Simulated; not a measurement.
# Charge state +1 of Al_i (6-fold void) in SrAl2S4 (Cccm)

Wanted: the geometry of Al_i (6-fold void) at charge +1 in SrAl2S4 (Cccm), and the states that it brings. We take a cell of 56 host atoms with 1 Al put in.

Program: an electronic-structure code. Level of theory: plane-wave PAW DFT, PBEsol; relaxation and single points of a defect supercell at fixed charge in a uniform background. Results are calculated unless marked as measured.

## 1. The starting structure

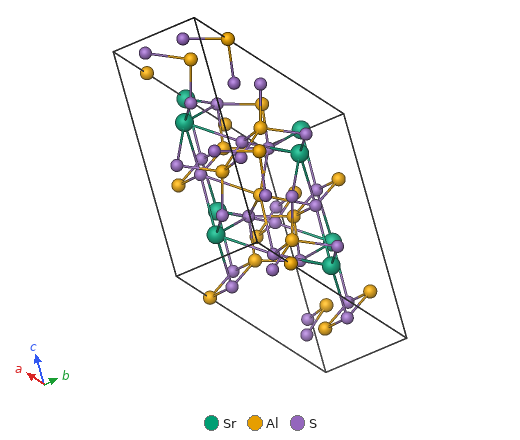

The cell as given, from a free direction (strontium teal, aluminium orange, sulfur purple). Bonds to atoms that aren't drawn are left out. Some periodic images of atoms are drawn too.

The cell holds 57 atoms: 8 Sr, 17 Al and 32 S. Its edges and angles: a = 14.695 Å, b = 11.978 Å, c = 11.937 Å, α = 75.8°, β = 52.2°, γ = 52.0°. It derives from SrAl2S4 (space group Cccm). Nearest the centre at fractional (0.356, 0.370, 0.130): Al57 at 0.00 Å, S49 at 2.93 Å, S33 at 2.94 Å, Sr5 at 2.97 Å, Sr8 at 2.97 Å, S37 at 3.02 Å, S54 at 3.07 Å, S51 at 3.18 Å. The cell carries charge +1.

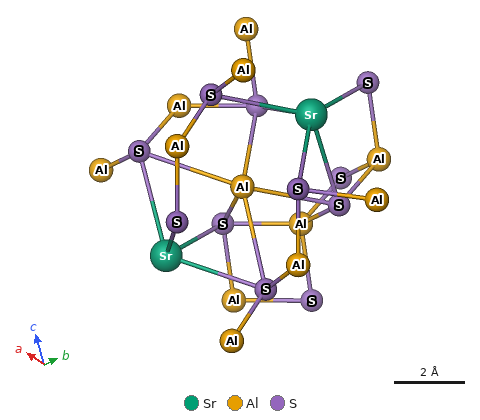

The atoms within 5 Å of the centre.

Known beforehand: the electronic dielectric constant, (5.15, 4.65, 4.64), and the static one, (9.32, 8.46, 7.92), from a response run on this crystal (DFPT, PBEsol) at that run's own cell.

The cell's shortest repeat is 11.8 Å.

## 2. Relaxing the atoms, PBEsol

Each atom starts 0.05 Å or so off its site in a random direction. Forces are taken at one point at (¼, ¼, ¼). The cell holds 1 electron fewer than the neutral one, with a uniform background that keeps it neutral on the whole.

qp1.relax/input.yaml reads:

```yaml
crystal:
  lattice:
    - [0.0, 10.36681709, 10.41477452]
    - [5.91708563, 0.0, 10.41477452]
    - [5.91708563, 10.36681709, 0.0]
  atoms:
    - { symbol: Sr, position: [0.375, 0.875, 0.125] }
    - { symbol: Sr, position: [0.375, 0.875, 0.625] }
    - { symbol: Sr, position: [0.875, 0.375, 0.125] }
    - { symbol: Sr, position: [0.875, 0.375, 0.625] }
    - { symbol: Sr, position: [0.125, 0.625, 0.375] }
    - { symbol: Sr, position: [0.125, 0.625, 0.875] }
    - { symbol: Sr, position: [0.625, 0.125, 0.375] }
    - { symbol: Sr, position: [0.625, 0.125, 0.875] }
    - { symbol: Al, position: [0.11860939, 0.88139061, 0.11981368] }
    - { symbol: Al, position: [0.11860939, 0.88139061, 0.61981368] }
    - { symbol: Al, position: [0.61860939, 0.38139061, 0.11981368] }
    - { symbol: Al, position: [0.61860939, 0.38139061, 0.61981368] }
    - { symbol: Al, position: [0.38139061, 0.61860939, 0.38018632] }
    - { symbol: Al, position: [0.38139061, 0.61860939, 0.88018632] }
    - { symbol: Al, position: [0.88139061, 0.11860939, 0.38018632] }
    - { symbol: Al, position: [0.88139061, 0.11860939, 0.88018632] }
    - { symbol: Al, position: [0.36981368, 0.13018632, 0.36860939] }
    - { symbol: Al, position: [0.36981368, 0.13018632, 0.86860939] }
    - { symbol: Al, position: [0.86981368, 0.63018632, 0.36860939] }
    - { symbol: Al, position: [0.86981368, 0.63018632, 0.86860939] }
    - { symbol: Al, position: [0.13018632, 0.36981368, 0.13139061] }
    - { symbol: Al, position: [0.13018632, 0.36981368, 0.63139061] }
    - { symbol: Al, position: [0.63018632, 0.86981368, 0.13139061] }
    - { symbol: Al, position: [0.63018632, 0.86981368, 0.63139061] }
    - { symbol: S, position: [0.32363615, 0.67636385, 0.09106717] }
    - { symbol: S, position: [0.32363615, 0.67636385, 0.59106717] }
    - { symbol: S, position: [0.82363615, 0.17636385, 0.09106717] }
    - { symbol: S, position: [0.82363615, 0.17636385, 0.59106717] }
    - { symbol: S, position: [0.17636385, 0.82363615, 0.40893283] }
    - { symbol: S, position: [0.17636385, 0.82363615, 0.90893283] }
    - { symbol: S, position: [0.67636385, 0.32363615, 0.40893283] }
    - { symbol: S, position: [0.67636385, 0.32363615, 0.90893283] }
    - { symbol: S, position: [0.34106717, 0.15893283, 0.07363615] }
    - { symbol: S, position: [0.34106717, 0.15893283, 0.57363615] }
    - { symbol: S, position: [0.84106717, 0.65893283, 0.07363615] }
    - { symbol: S, position: [0.84106717, 0.65893283, 0.57363615] }
    - { symbol: S, position: [0.15893283, 0.34106717, 0.42636385] }
    - { symbol: S, position: [0.15893283, 0.34106717, 0.92636385] }
    - { symbol: S, position: [0.65893283, 0.84106717, 0.42636385] }
    - { symbol: S, position: [0.65893283, 0.84106717, 0.92636385] }
    - { symbol: S, position: [0.41743096, 0.91743096, 0.33256904] }
    - { symbol: S, position: [0.41743096, 0.91743096, 0.83256904] }
    - { symbol: S, position: [0.91743096, 0.41743096, 0.33256904] }
    - { symbol: S, position: [0.91743096, 0.41743096, 0.83256904] }
    - { symbol: S, position: [0.08256904, 0.08256904, 0.16743096] }
    - { symbol: S, position: [0.08256904, 0.08256904, 0.66743096] }
    - { symbol: S, position: [0.58256904, 0.58256904, 0.16743096] }
    - { symbol: S, position: [0.58256904, 0.58256904, 0.66743096] }
    - { symbol: S, position: [0.08256904, 0.58256904, 0.16743096] }
    - { symbol: S, position: [0.08256904, 0.58256904, 0.66743096] }
    - { symbol: S, position: [0.58256904, 0.08256904, 0.16743096] }
    - { symbol: S, position: [0.58256904, 0.08256904, 0.66743096] }
    - { symbol: S, position: [0.41743096, 0.41743096, 0.33256904] }
    - { symbol: S, position: [0.41743096, 0.41743096, 0.83256904] }
    - { symbol: S, position: [0.91743096, 0.91743096, 0.33256904] }
    - { symbol: S, position: [0.91743096, 0.91743096, 0.83256904] }
  supercell: [1, 1, 1]
  defects:
    - { interstitial: { symbol: Al, position: [0.356364, 0.370336, 0.129664] } }
total_charge: 1
basis:
  ecutwfc: 420
  xc_grid: 2
hamiltonian:
  xc: pbesol
kpoints:
  mp_grid: { grid: [1, 1, 1], shift: [0.25, 0.25, 0.25] }
scf:
  occupations: { method: fixed }
  max_iter: 60
output:
  forces: true
  charged_corrections: { epsilon: [5.15, 4.65, 4.64], static_epsilon: [9.32, 8.46, 7.92] }
relax:
  f_tol: 0.02
  max_steps: 80
  random_displacement: { amplitude: 0.05, seed: 1317 }
checkpoint:
  write: "../qp1.relax.run"
  compress: false
  write_wavefunctions: true
  write_every: 100000
```

Command:

```console
$ dft run input.yaml --threads 4 --pin off --max-ram 7536MiB --backend cpu --events-out ev --progress --plain --runs-dir out
```

Numbers of over 12 decimals in the logs are rounded to 6 here.

What it wrote:

```text
[... repeated set-up lines and file paths are left out, and long positions are rounded to six places ...]
Engine: dft, aarch64-unknown-linux-gnu
Pseudopotentials: kind: paw
Pseudopotential: Sr, paw, valence charge 10, recommended cutoff 420 eV (normal), Sr.paw
Pseudopotential: Al, paw, valence charge 3, recommended cutoff 420 eV (normal), Al.paw
Pseudopotential: S, paw, valence charge 6, recommended cutoff 420 eV (normal), S.paw
Functional definition: PBEsol
  exchange = pbesol_x
  correlation = pbesol_c
Crystal: 57 atoms, lattice volume = 1277.713 Å³
Basis set: ecut = 420 eV, 24919 PW (Γ), exchange–correlation on 200×162×160 points (8 copies of the dense FFT grid, shifted against one another)
Bands: 218, of which v1, the nominal top of the filled ones, is band 161 counted from 1 (160 counted from 0)
Symmetry: 1 space group operations
k-points: 1
Non-local potential: Sr, projectors of the file, l = 0: 3, l = 1: 2, l = 2: 2
Non-local potential: Al, projectors of the file, l = 0: 2, l = 1: 2, l = 2: 1
Non-local potential: S, projectors of the file, l = 0: 2, l = 1: 2, l = 2: 2
PAW form: soft (Blöchl's): semilocal exchange-correlation on the pseudo side does not see the compensation charge
PAW frozen core: Sr, regenerated for the run's functional, and the local potential with it (the file was generated under x = pbe(κ = 0.804, μ = 0.219515), c = pbe(β = 0.066725))
PAW frozen core: Al, regenerated for the run's functional, and the local potential with it (the file was generated under x = pbe(κ = 0.804, μ = 0.219515), c = pbe(β = 0.066725))
PAW frozen core: S, regenerated for the run's functional, and the local potential with it (the file was generated under x = pbe(κ = 0.804, μ = 0.219515), c = pbe(β = 0.066725))
PAW one-centre angular grid: Sr, 110 points (default); XC on 64 Gauss nodes
PAW one-centre angular grid: Al, 110 points (default); XC on 64 Gauss nodes
PAW one-centre angular grid: S, 110 points (default); XC on 64 Gauss nodes
Initial density: superposition of atomic densities (neutral atoms scaled as one to the charged cell's electrons: chi_scale 0, normalization atom), corrected by the library's trained network
Initial wavefunctions: pseudopotential atomic-orbital guess
Functional: x = pbesol(κ = 0.804, μ = 0.123457), c = pbesol(β = 0.046)
SCF iter   1: F=—  HF=-65258.320348 eV  |F-HF|=—  |Δ(HF+E_count)|=         —  Δρ=3.68e-3  dr2=4.24e-1  ethr=1.77e-3  ⟨swp⟩=6.0  Hψ=761  notcnv=0  defer=55
preconditioner: auto → Resta (q_TF=auto, 2.168 Å⁻¹)  ε∞=3.5  [insulator: Δε(μ)=2.508 eV  Ē_g=11.469 eV  n_scr=192 (ndim 8)  ℏωp=18.2 eV  f_vac=0.031  ε∞_Penn≈3.5]
SCF iter   2: F=—  HF=-65258.225402 eV  |F-HF|=—  |Δ(HF+E_count)|=   9.49e-2  Δρ=1.72e-3  dr2=8.05e-2  ethr=1.32e-4  ⟨swp⟩=3.0  Hψ=307  notcnv=0  defer=55
SCF iter   3: F=—  HF=-65258.205476 eV  |F-HF|=—  |Δ(HF+E_count)|=   1.99e-2  Δρ=4.78e-4  dr2=4.13e-3  ethr=2.50e-5  ⟨swp⟩=4.0  Hψ=327  notcnv=0  defer=55
SCF iter   4: F=—  HF=-65258.206163 eV  |F-HF|=—  |Δ(HF+E_count)|=   6.87e-4  Δρ=1.13e-4  dr2=3.65e-4  ethr=1.28e-6  ⟨swp⟩=3.0  Hψ=382  notcnv=0  defer=55
SCF iter   5: F=—  HF=-65258.206163 eV  |F-HF|=—  |Δ(HF+E_count)|=   5.09e-7  Δρ=3.55e-5  dr2=3.06e-5  ethr=1.13e-7  ⟨swp⟩=2.0  Hψ=249  notcnv=0  defer=55
SCF iter   6: F=-65258.206177 eV  HF=-65258.206172 eV  |F-HF|=4.48e-6  |Δ(HF+E_count)|=   9.30e-6  Δρ=1.16e-5  dr2=3.72e-6  ethr=3.11e-9  ⟨swp⟩=5.0  Hψ=698  notcnv=0
SCF 1 converged in 6 iterations: F = -65258.206177 eV  dr2 = 3.72e-6
  greatest PAW one-centre occupation: 0.986 electrons in one spin orbital (limit 2), on the Sr atom at site 3 (counted from 0), in its partial waves of l = 0
relax step   1: F+E_penalty+E_count = -65258.20617657 eV  Δ(F+E_penalty+E_count) = +0.000e0 eV  max|allowed force component| = 1.407e0 eV/Å  Δτ_max = 0.0000 Å  (6 SCF iters, dr2 threshold 1.00e-5 eV, accepted)
[... the SCF cycles and remarks between the steps are left out from here to the last step ...]
relax step   2: F+E_penalty+E_count = -65259.05618210 eV  Δ(F+E_penalty+E_count) = -8.500e-1 eV  max|allowed force component| = 6.590e-1 eV/Å  Δτ_max = 0.1950 Å  (5 SCF iters, dr2 threshold 1.00e-4 eV, accepted)
relax step   3: F+E_penalty+E_count = -65259.24247083 eV  Δ(F+E_penalty+E_count) = -1.863e-1 eV  max|allowed force component| = 1.086e-1 eV/Å  Δτ_max = 0.2000 Å  (5 SCF iters, dr2 threshold 2.71e-5 eV, accepted)
relax step   4: F+E_penalty+E_count = -65259.14521969 eV  Δ(F+E_penalty+E_count) = +9.725e-2 eV  max|allowed force component| = 3.389e-1 eV/Å  Δτ_max = 0.1582 Å  (7 SCF iters, dr2 threshold 7.37e-7 eV, rejected (line search))
relax step   5: F+E_penalty+E_count = -65259.25853506 eV  Δ(F+E_penalty+E_count) = -1.606e-2 eV  max|allowed force component| = 2.892e-2 eV/Å  Δτ_max = 0.0402 Å  (8 SCF iters, accepted)
SCF iter   1: F=—  HF=-65259.260437 eV  |F-HF|=—  |Δ(HF+E_count)|=         —  Δρ=4.98e-4  dr2=5.39e-3  ethr=3.60e-5  ⟨swp⟩=6.0  Hψ=524  notcnv=0  defer=55
SCF iter   2: F=—  HF=-65259.259262 eV  |F-HF|=—  |Δ(HF+E_count)|=   1.18e-3  Δρ=2.52e-4  dr2=9.76e-4  ethr=1.67e-6  ⟨swp⟩=2.0  Hψ=369  notcnv=0  defer=55
SCF iter   3: F=—  HF=-65259.259056 eV  |F-HF|=—  |Δ(HF+E_count)|=   2.05e-4  Δρ=6.18e-5  dr2=5.50e-5  ethr=3.03e-7  ⟨swp⟩=2.0  Hψ=318  notcnv=0  defer=54
SCF iter   4: F=—  HF=-65259.260075 eV  |F-HF|=—  |Δ(HF+E_count)|=   1.02e-3  Δρ=1.24e-5  dr2=3.68e-6  ethr=1.71e-8  ⟨swp⟩=2.0  Hψ=239  notcnv=0  defer=53
SCF iter   5: F=—  HF=-65259.260075 eV  |F-HF|=—  |Δ(HF+E_count)|=   2.16e-7  Δρ=4.22e-6  dr2=3.34e-7  ethr=1.14e-9  ⟨swp⟩=2.0  Hψ=249  notcnv=0  defer=53
SCF iter   6: F=-65259.260075 eV  HF=-65259.260075 eV  |F-HF|=3.21e-9  |Δ(HF+E_count)|=   1.38e-7  Δρ=1.30e-6  dr2=4.04e-8  ethr=3.11e-11  ⟨swp⟩=5.0  Hψ=699  notcnv=0
SCF 6 converged in 6 iterations: F = -65259.260075 eV  dr2 = 4.04e-8
relax step   6: F+E_penalty+E_count = -65259.26007498 eV  Δ(F+E_penalty+E_count) = -1.540e-3 eV  max|allowed force component| = 1.495e-2 eV/Å  Δτ_max = 0.0440 Å  (6 SCF iters, accepted)
NSCF: frozen V_eff on 1 k-points
the band table was solved once a step of the walk had ended and its energy, with any forces and stress, was formed, with the checks that follow a solve (1203 applications of the Hamiltonian). They found nothing against the state; [...]
SCF converged after 6 iterations
Free energy (F): -65259.260075 eV
Harris-Foulkes:  -65259.260075 eV  (|F-HF|=3.21e-9)
Internal energy: -65259.260075 eV  (E = F + TS)
E sigma→0 (E₀):  -65259.260075 eV
Fermi energy:    5.481809 eV
--- Per-component energies (eV) ---
  E_band       = -931.170779
  E_kinetic    = 5791.426169
  E_local      = -10115.137663  (includes V_loc(G=0)·N_el)
  E_nonlocal   = 2712.819551
  E_hartree    = 2917.280466
  E_xc         = -5131.196834
  E_vxc        = -4599.678082  (∫ρ·V_xc dr)
  E_paw        = -47581.283304  (= ΣΔE_a)
  E_vpaw       = -555.161971  (= ΣTr[D̂ρ^β])
  E_aug_tail   = -0.000002  (compensation charges beyond the density's cutoff)
  E_ewald      = -13856.550979
  E_core_change = 3.382520  (= ΣΔE_core)
  E_smearing   = -0.000000  (= −TS)
  E_closure    = -0.000000  (closes the sum)
  E_deformation_potential = 12.483213  (in the stress; not in F)
  Σ components = -65259.260075   (vs F -65259.260075, Δ=0.00e0)
--- Forces (eV/Å), atoms counted from 1 ---
  atom   1  Sr    -0.00172340    -0.00128836     0.00015694
  atom   2  Sr     0.00169659    -0.00235406     0.00100143
  [... 2 atoms left out ...]
  atom   5  Sr     0.00249917     0.01008219    -0.00234533
  [... 2 atoms left out ...]
  atom   8  Sr     0.00871381     0.01438300    -0.00198076
  [... 12 atoms left out ...]
  atom  21  Al    -0.00560553    -0.00321758    -0.00622990
  [... 11 atoms left out ...]
  atom  33  S      0.00125847     0.00265547     0.00030022
  [... 3 atoms left out ...]
  atom  37  S      0.00674572     0.00075351     0.00350327
  [... 11 atoms left out ...]
  atom  49  S     -0.00203410     0.00369339     0.00663038
  [... 1 atom left out ...]
  atom  51  S      0.01340412    -0.00178807     0.00407127
  [... 1 atom left out ...]
  atom  53  S     -0.01187498    -0.00025096    -0.00223085
  atom  54  S      0.00043190    -0.00742567    -0.00902995
  [... 2 atoms left out ...]
  atom  57  Al    -0.00218547     0.00079295     0.00981027
  max |Σ_I F_I| component: 2.06e-5 eV/Å
--- Charged-cell corrections in eV (Makov–Payne, q = +1.000 e, ε = [9.320, 8.460, 7.920]) ---
  F (periodic)     = -65259.260075  (uncorrected; the corrections below are reported, never added to it)
  E_corr1          = +0.223219  (monopole, q²α_M/2ε̄L, of the cell on which ε is isotropic)
  F Makov-Payne    = -65259.036856  (F + E_corr1; no measured alignment; for a localised charge, not one spread in a band: unchecked)
  no potential alignment in this run, which stands beside a crystal: run the host's input off dft write-host-input, and read the two finished runs by dft place-levels (neither reads a slab, a wire or a sheet, whose cell leaves a vacuum)
--- Band table (eV) ---
  k-point 0: bands = ["-28.8975", "-28.8909", "-28.8567", "-28.8462", [... 210 left out ...] "10.8358", "10.8738", "10.8864", "10.9375"]
--- Relaxed structure (6 steps of the walk, 5 accepted, 0 SCFs on fresh bases) ---
  F+E_penalty+E_count = -65259.26007498 eV   max|allowed force component| = 1.495e-2 eV/Å
  atoms:
    - { symbol: Sr, position: [0.376458, 0.872870, 0.124553] }
    - { symbol: Sr, position: [0.377443, 0.874214, 0.623874] }
    [... 2 atoms left out ...]
    - { symbol: Sr, position: [0.109656, 0.644829, 0.394702] }
    [... 2 atoms left out ...]
    - { symbol: Sr, position: [0.651763, 0.102019, 0.853738] }
    [... 12 atoms left out ...]
    - { symbol: Al, position: [0.122118, 0.368085, 0.131124] }
    [... 11 atoms left out ...]
    - { symbol: S, position: [0.340466, 0.166495, 0.072572] }
    [... 3 atoms left out ...]
    - { symbol: S, position: [0.162972, 0.342278, 0.420687] }
    [... 11 atoms left out ...]
    - { symbol: S, position: [0.087521, 0.574701, 0.166826] }
    [... 1 atom left out ...]
    - { symbol: S, position: [0.582650, 0.082580, 0.163752] }
    [... 1 atom left out ...]
    - { symbol: S, position: [0.414663, 0.420275, 0.333662] }
    - { symbol: S, position: [0.419005, 0.416175, 0.836404] }
    [... 2 atoms left out ...]
    - { symbol: Al, position: [0.345885, 0.376246, 0.121374] }
```

It took 69 s on 4 threads of Arm Neoverse V1, shared host; peak memory 1.9 GiB; 4.4 min of CPU time.

The steps of the relaxation:

| step | energy less that of the first step (eV) | largest force component (eV/Å) |
| --- | --- | --- |
| 1 | 0.0000 | 1.4069 |
| 2 | -0.8500 | 0.6590 |
| 3 | -1.0363 | 0.1086 |
| 4 | -0.9390 | 0.3389 |
| 5 | -1.0524 | 0.0289 |
| 6 | -1.0539 | 0.0149 |

Relaxation step 4 was tried and not accepted.

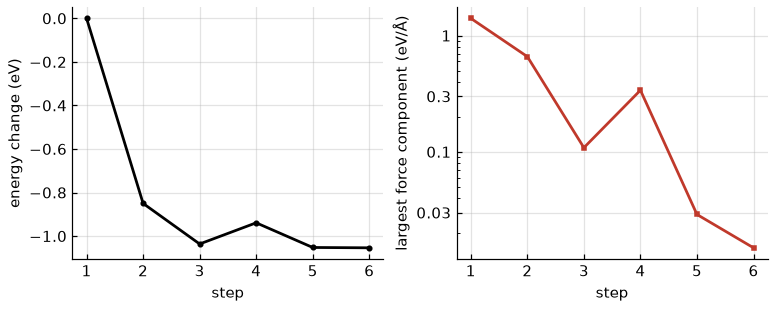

Energy and largest force along the relaxation.

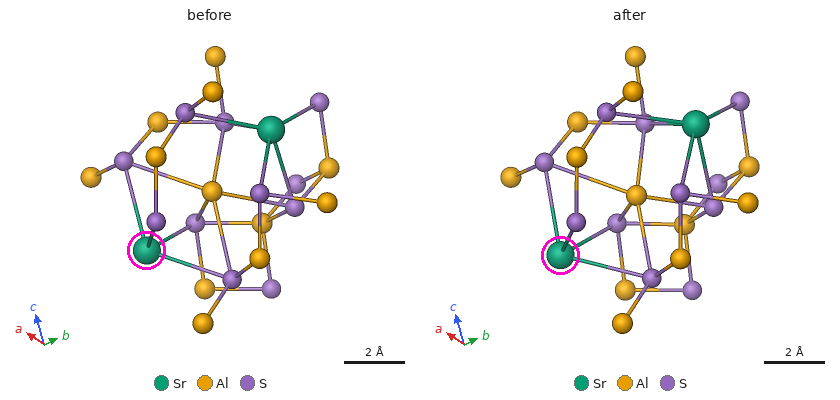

Before and after: the atoms that start within 5 Å of the centre. Sr8, which moves most, is ringed if it is among them.

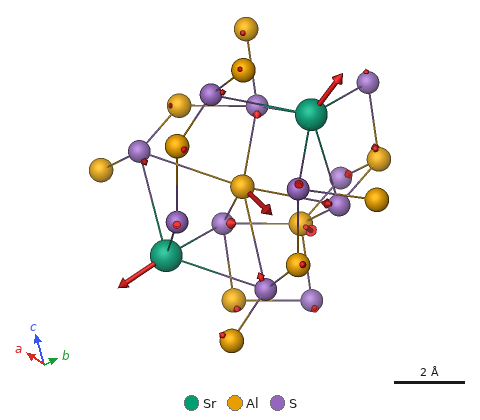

Displacements in the relaxation from the typed sites near the centre, exaggerated, the mean shift taken out; the longest in the cell stands for 0.26 Å.

The atoms that moved most (Å, from the sites as typed, ahead of the random displacement, the mean shift of all atoms taken out):

| atom | dx | dy | dz | length |
| --- | --- | --- | --- | --- |
| Sr8 | -0.255 | 0.053 | 0.034 | 0.262 |
| Sr5 | 0.241 | 0.041 | 0.041 | 0.248 |
| Al57 | -0.007 | -0.198 | -0.053 | 0.205 |
| Al21 | -0.005 | -0.090 | -0.108 | 0.140 |
| S33 | 0.046 | -0.021 | 0.067 | 0.084 |
| S49 | -0.043 | 0.041 | -0.036 | 0.070 |
| S56 | -0.017 | 0.059 | 0.020 | 0.064 |
| S29 | 0.031 | 0.024 | 0.048 | 0.062 |

The largest force component ends at 0.0149 eV/Å, within the tolerance of 0.02 eV/Å. The energy fell by 1.05 eV, counted from the randomly displaced start.

Neighbours of Al57 at the end:

```csv
atom,distance (Å)
S49,2.710
S33,2.771
S54,2.883
S37,3.004
Sr5,3.247
Sr8,3.247
Al21,3.280
S25,3.304
S51,3.307
```

(Part 1 of 2 ends here.)

[Logs are printed without paths, hosts, clocks, repeated set-up lines and the standing remarks that a program may print on its own settings, such as how far it seeks lower states.]

[Hosts, paths, dates, database ids (printed as entryN), source tags and the programs' standing remarks are cut or masked in the printed files.]

[A defect's name tells the site on which it was built; relaxed atoms can leave that site.]

[For some hosts the program warned that the k-mesh of the response run may be too coarse for force constants and the static dielectric constant; such warnings are not shown here.]
